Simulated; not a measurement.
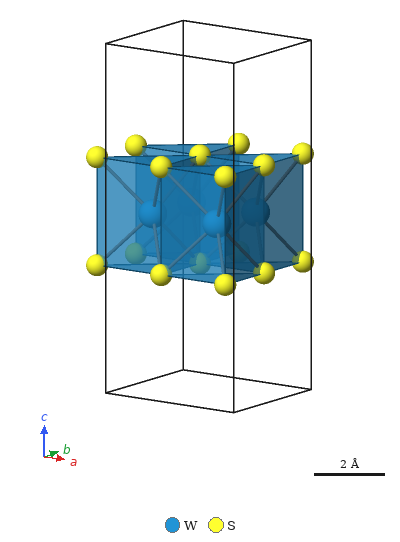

Fig. 1: The structure as given in the input (polyhedral view of the 2 × 2 repeat of the cell, with the vacuum cut short, seen slightly off an axis; polyhedra are completed across the faces of the cell).

**Run report: WS2, geometry relaxation (part 1 of 2)**

The run: geometry relaxation of WS2 (P-6m2, 3 atoms in the cell). Method and program: DFT LDA+D3(BJ), scalar-relativistic, plane waves, PAW, PAW set soft_1, no spin polarisation.

The structure derives from a Materials Project entry.

Input file:
```yaml
crystal:
  lattice:
    - [2.9903, 0.0, 0.0]
    - [-1.49515, 2.589675765, 0.0]
    - [0.0, 0.0, 16.9426282022]
  atoms:
    - { symbol: W, position: [0.3333333333, 0.6666666667, 0.0] }
    - { symbol: S, position: [0.6666666667, 0.3333333333, 0.9075720049] }
    - { symbol: S, position: [0.6666666667, 0.3333333333, 0.0924279951] }
basis:
  ecutwfc: 420
kpoints:
  mp_grid: { grid: [12, 12, 2] }
hamiltonian:
  xc: lda
  pseudopotentials: { kind: paw, paw: { folder: soft_1 } }
  dispersion: d3bj
scf:
  occupations: { method: gaussian, width: 0.05 }
output:
  forces: true
  stress: true
  eigenvalues: true
  write_density: true
  write_potential: true
  elf: true
  volumetric_format: npy
relax:
  adjacent_minimum: "off"
  f_tol: 0.01
  max_steps: 30
```

Launch command:
```bash
dft run input.yaml --threads 1 --pin off --max-ram 2048MiB --backend cpu --events-out ev --progress --plain --runs-dir out
```

Log:
```
Warning: [file] the record states the generating functional pbe (its physics header spells it `PBE`), which answers neither for hamiltonian.xc's functional nor for the lda family's — results may be inconsistent (PPs are generated against a specific XC)
Warning: [file] the record states the generating functional pbe (its physics header spells it `PBE`), which answers neither for hamiltonian.xc's functional nor for the lda family's — results may be inconsistent (PPs are generated against a specific XC)
Warning: the engine holds no damping parameters fitted to this dispersion correction and functional, so the run takes those fitted to pbe (hamiltonian.dispersion, under Limitations)
Warning: output.stress: scf.convergence.dr2_threshold = 1e-7 eV (the SCF's general default) is looser than the 3e-10 eV advised for a printed stress (1e-10 eV for each atom of the cell: 3). What an SCF threshold leaves in a stress goes as its square root, and in the free energy as the threshold itself, and one threshold admits the most on a small cell: of the crystals measured, under no hybrid functional and no lock of the moments, on runs that ended without the residual-converged pass, on stresses that held no estimate of that error, the worst erred by over 100 MPa in a component at 1e-7 eV an atom and by under 5 at 1e-10. Every solve of this run answers to scf.convergence.dr2_threshold, and the tensor of one is reported: a single SCF on the reported geometry and on this run's grids (its basis.xc_grid and basis.ecutrho_ratio typed), with scf.convergence.dr2_threshold at 3e-10 eV or tighter, prints it and tightens no other solve. Else set scf.convergence.dr2_threshold to 3e-10 eV or tighter. The threshold is an SCF's pass mark: one that does not reach it within its budget of iterations ends unconverged, or closes short of it on a stop that the run arms, and scf.convergence.dr2_threshold's page says what that costs each kind of run
Engine: dft, aarch64-unknown-linux-gnu
Pseudopotentials: kind: paw
Pseudopotential: W, paw, valence charge 14, recommended cutoff 420 eV (normal), [file]
Pseudopotential: S, paw, valence charge 6, recommended cutoff 420 eV (normal), [file]
Functional definition: SPW92
  exchange = slater_x
  correlation = pw_c
Crystal: 3 atoms, lattice volume = 131.202 Å³
Basis set: ecut = 420 eV, 2481 PW (Γ)
Bands: 17, of which v1, the nominal top of the filled ones, is band 13 counted from 1 (12 counted from 0)
Symmetry: 12 space group operations
Space group: P-6m2 (ITA 187), of the structure as read, at distance tolerance 5.1e-5 Å
k-points: 38 of 288 (time reversal used)
Non-local potential: W, projectors of the file, l = 0: 3, l = 1: 2, l = 2: 2, l = 3: 1
Non-local potential: S, projectors of the file, l = 0: 2, l = 1: 2, l = 2: 1
PAW form: soft (Blöchl's): semilocal exchange-correlation on the pseudo side does not see the compensation charge
PAW frozen core: W, regenerated for the run's functional, and the local potential with it (the file was generated under x = pbe(κ = 0.804, μ = 0.2195149727645171), c = pbe(β = 0.06672455060314922))
PAW frozen core: S, regenerated for the run's functional, and the local potential with it (the file was generated under x = pbe(κ = 0.804, μ = 0.2195149727645171), c = pbe(β = 0.06672455060314922))
PAW one-centre angular grid: W, 590 points (default); XC on 64 Gauss nodes
PAW one-centre angular grid: S, 110 points (default); XC on 64 Gauss nodes
Initial density: superposition of atomic densities (neutral atoms: chi_scale 0, normalization atom)
Initial wavefunctions: pseudopotential atomic-orbital guess
Functional: x = slater, c = lda
SCF iter   1: F=—  HF=-11873.796165 eV  |F-HF|=—  |Δ(HF+E_count)|=         —  Δρ=2.80e-2  dr2=1.78e0  ethr=3.10e-3  ⟨swp⟩=11.7  Hψ=5590  notcnv=0
preconditioner: auto → none  [insulator: Δε(μ)=2.182 eV  Ē_g=9.670 eV  σ=0.050 eV  W_gap=1.00  n_scr=10 (ndim 8)  ℏωp=13.8 eV  f_vac=0.597  D(μ)=0.00/eV (n_scr^D=0)  ε∞_Penn≈3.0]
SCF iter   2: F=—  HF=-11873.482967 eV  |F-HF|=—  |Δ(HF+E_count)|=   3.13e-1  Δρ=1.82e-2  dr2=1.57e0  ethr=3.10e-3  ⟨swp⟩=4.7  Hψ=1892  notcnv=0
SCF iter   3: F=—  HF=-11873.312553 eV  |F-HF|=—  |Δ(HF+E_count)|=   1.70e-1  Δρ=1.21e-2  dr2=5.69e-1  ethr=3.10e-3  ⟨swp⟩=4.6  Hψ=1562  notcnv=0
SCF iter   4: F=—  HF=-11873.225204 eV  |F-HF|=—  |Δ(HF+E_count)|=   8.73e-2  Δρ=5.69e-3  dr2=7.97e-2  ethr=2.19e-3  ⟨swp⟩=2.0  Hψ=1002  notcnv=0
SCF iter   5: F=—  HF=-11873.210643 eV  |F-HF|=—  |Δ(HF+E_count)|=   1.46e-2  Δρ=9.94e-4  dr2=7.78e-4  ethr=3.06e-4  ⟨swp⟩=3.1  Hψ=1149  notcnv=0
SCF iter   6: F=—  HF=-11873.210787 eV  |F-HF|=—  |Δ(HF+E_count)|=   1.44e-4  Δρ=1.83e-4  dr2=3.32e-5  ethr=2.99e-6  ⟨swp⟩=3.4  Hψ=1344  notcnv=0
iter 7 did not close the SCF: its close was put off until two iterations running show no level that it waits for move by more than its bar (scf_convergence_deferred on its scf_iter line)
SCF iter   7: F=-11873.210776 eV  HF=-11873.210777 eV  |F-HF|=9.98e-7  |Δ(HF+E_count)|=   9.72e-6  Δρ=4.90e-5  dr2=1.60e-6  ethr=9.62e-9  ⟨swp⟩=15.1  Hψ=7408  notcnv=0
SCF iter   8: F=-11873.210777 eV  HF=-11873.210777 eV  |F-HF|=4.22e-8  |Δ(HF+E_count)|=   4.45e-7  Δρ=8.21e-6  dr2=7.22e-8  ethr=6.16e-9  ⟨swp⟩=10.1  Hψ=5595  notcnv=0
SCF 1 converged in 8 iterations: F = -11873.210777 eV  dr2 = 7.22e-8
  greatest PAW one-centre occupation: 0.999 electrons in one spin orbital (limit 2), on the W atom at site 0 (counted from 0), in its partial waves of l = 0
relax step   1: F+E_penalty+E_count = -11873.21077692 eV  Δ(F+E_penalty+E_count) = +0.000e0 eV  max|allowed force component| = 9.821e-1 eV/Å  Δτ_max = 0.0000 Å  (8 SCF iters, dr2 threshold 2.50e-6 eV, accepted)
Initial density: handed on by an earlier stage of this run
Initial wavefunctions: those handed on with the density
iter 1 solved again at ethr=1.06e-4 eV; its pass at ethr=3.10e-3 eV (dr2=2.76e-2 eV) is discarded
SCF iter   1: F=—  HF=-11873.254254 eV  |F-HF|=—  |Δ(HF+E_count)|=         —  Δρ=3.30e-3  dr2=2.57e-2  ethr=1.06e-4  ⟨swp⟩=2.0  Hψ=3288  notcnv=0
preconditioner: auto → none  [insulator: Δε(μ)=1.682 eV  Ē_g=9.239 eV  σ=0.050 eV  W_gap=1.00  n_scr=10 (ndim 8)  ℏωp=13.8 eV  f_vac=0.599  D(μ)=0.00/eV (n_scr^D=0)  ε∞_Penn≈3.2]
SCF iter   2: F=—  HF=-11873.262178 eV  |F-HF|=—  |Δ(HF+E_count)|=   7.92e-3  Δρ=3.91e-3  dr2=8.75e-2  ethr=9.88e-5  ⟨swp⟩=4.0  Hψ=1657  notcnv=0  recentre
SCF iter   3: F=—  HF=-11873.250035 eV  |F-HF|=—  |Δ(HF+E_count)|=   1.21e-2  Δρ=1.66e-3  dr2=4.80e-3  ethr=9.88e-5  ⟨swp⟩=3.1  Hψ=1227  notcnv=0
SCF iter   4: F=—  HF=-11873.248942 eV  |F-HF|=—  |Δ(HF+E_count)|=   1.09e-3  Δρ=2.37e-4  dr2=2.83e-5  ethr=1.85e-5  ⟨swp⟩=2.4  Hψ=1124  notcnv=0
SCF iter   5: F=-11873.248933 eV  HF=-11873.248938 eV  |F-HF|=4.78e-6  |Δ(HF+E_count)|=   4.46e-6  Δρ=7.40e-5  dr2=6.88e-6  ethr=1.09e-7  ⟨swp⟩=19.1  Hψ=7882  notcnv=0
SCF 2 converged in 5 iterations: F = -11873.248933 eV  dr2 = 6.88e-6
  Residual-converged pass: ⟨swp⟩=1.0  Hψ=799  notcnv=0  max |occ|·‖R‖ = 7.0e-9 eV (tolerance 1.0e-8 eV)  dr2=6.88e-6  dr2_onsite=2.53e-7  max |Δocc| = 4.0e-134
relax step   2: F+E_penalty+E_count = -11873.24893325 eV  Δ(F+E_penalty+E_count) = -3.816e-2 eV  max|allowed force component| = 2.409e-1 eV/Å  Δτ_max = 0.0536 Å  (5 SCF iters, dr2 threshold 6.03e-5 eV, accepted)
SCF iter   1: F=—  HF=-11873.251874 eV  |F-HF|=—  |Δ(HF+E_count)|=         —  Δρ=6.46e-4  dr2=1.03e-3  ethr=4.29e-5  ⟨swp⟩=3.5  Hψ=1988  notcnv=0
preconditioner: auto → none  [insulator: Δε(μ)=1.741 eV  Ē_g=9.264 eV  σ=0.050 eV  W_gap=1.00  n_scr=10 (ndim 8)  ℏωp=13.8 eV  f_vac=0.601  D(μ)=0.00/eV (n_scr^D=0)  ε∞_Penn≈3.2]
SCF iter   2: F=—  HF=-11873.252148 eV  |F-HF|=—  |Δ(HF+E_count)|=   2.74e-4  Δρ=7.59e-4  dr2=3.28e-3  ethr=3.96e-6  ⟨swp⟩=3.3  Hψ=1615  notcnv=0
SCF iter   3: F=—  HF=-11873.251668 eV  |F-HF|=—  |Δ(HF+E_count)|=   4.80e-4  Δρ=2.22e-4  dr2=1.46e-4  ethr=3.96e-6  ⟨swp⟩=2.2  Hψ=953  notcnv=0
iter 4 did not close the SCF: its close was put off until two iterations running show no level that it waits for move by more than its bar (scf_convergence_deferred on its scf_iter line)
SCF iter   4: F=-11873.251642 eV  HF=-11873.251644 eV  |F-HF|=1.64e-6  |Δ(HF+E_count)|=   2.45e-5  Δρ=4.74e-5  dr2=2.55e-6  ethr=1.40e-8  ⟨swp⟩=15.7  Hψ=7435  notcnv=0
SCF iter   5: F=-11873.251644 eV  HF=-11873.251644 eV  |F-HF|=2.06e-8  |Δ(HF+E_count)|=   3.35e-7  Δρ=7.93e-6  dr2=4.81e-8  ethr=9.79e-9  ⟨swp⟩=11.0  Hψ=5557  notcnv=0
SCF 3 converged in 5 iterations: F = -11873.251644 eV  dr2 = 4.81e-8
relax step   3: F+E_penalty+E_count = -11873.25164353 eV  Δ(F+E_penalty+E_count) = -2.710e-3 eV  max|allowed force component| = 3.267e-4 eV/Å  Δτ_max = 0.0112 Å  (5 SCF iters, dr2 threshold 3.63e-6 eV, accepted)
iter 1 solved again at ethr=1.85e-10 eV; its pass at ethr=3.10e-3 eV (dr2=4.81e-8 eV) is discarded
SCF iter   1: F=—  HF=-11873.251644 eV  |F-HF|=—  |Δ(HF+E_count)|=         —  Δρ=7.93e-6  dr2=4.81e-8  ethr=1.85e-10  ⟨swp⟩=1.0  Hψ=2204  notcnv=0
preconditioner: auto → none  [insulator: Δε(μ)=1.739 eV  Ē_g=9.268 eV  σ=0.050 eV  W_gap=1.00  n_scr=10 (ndim 8)  ℏωp=13.8 eV  f_vac=0.601  D(μ)=0.00/eV (n_scr^D=0)  ε∞_Penn≈3.2]
SCF iter   2: F=-11873.251643 eV  HF=-11873.251644 eV  |F-HF|=8.68e-8  |Δ(HF+E_count)|=   9.84e-9  Δρ=5.06e-6  dr2=9.44e-8  ethr=1.85e-10  ⟨swp⟩=11.3  Hψ=4895  notcnv=0
SCF 4 converged in 2 iterations: F = -11873.251643 eV  dr2 = 9.44e-8
relax step   4: F+E_penalty+E_count = -11873.25164348 eV  Δ(F+E_penalty+E_count) = +5.627e-8 eV  max|allowed force component| = 1.671e-4 eV/Å  Δτ_max = 0.0000 Å  (2 SCF iters, accepted)
```

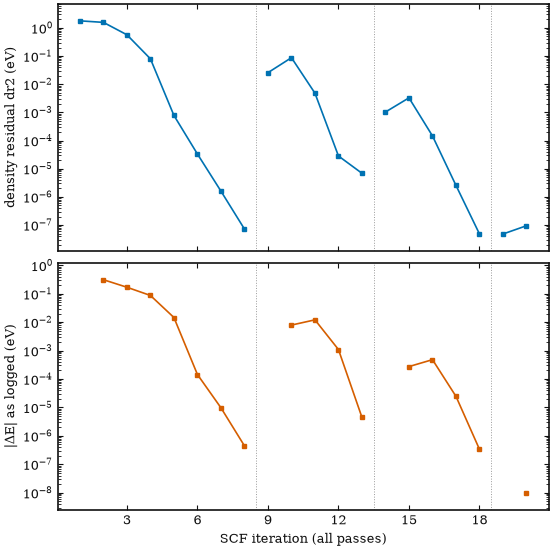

Fig. 2: Convergence of the self-consistent field: density residual dr2 and size of the energy change against the SCF iteration. The dotted lines part the SCF passes of the relaxation: geometry steps, rejected trials and re-solves on a re-selected basis. The passes take 8, 5, 5 and 2 iterations.

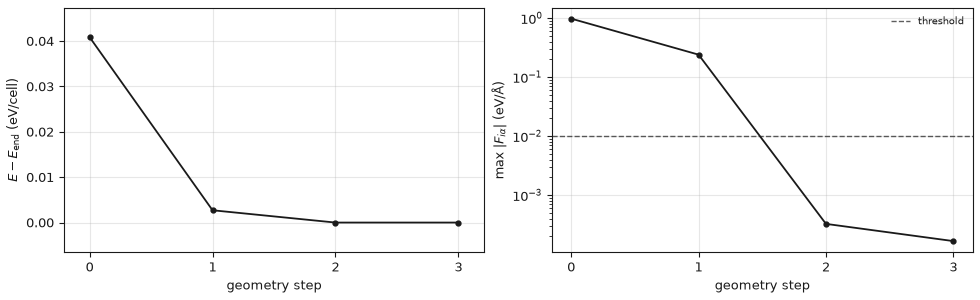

Fig. 3: Progress of the relaxation, step by step (the first geometry is step 0 here and step 1 in the log).

Timing: the LDA+D3(BJ) relaxation behind this (3 atoms in its input) took 76 s (wall time) on one thread of Arm Neoverse N1, with a peak memory of 0.36 GiB. The host was shared, so the time is rough. The program was a development build.
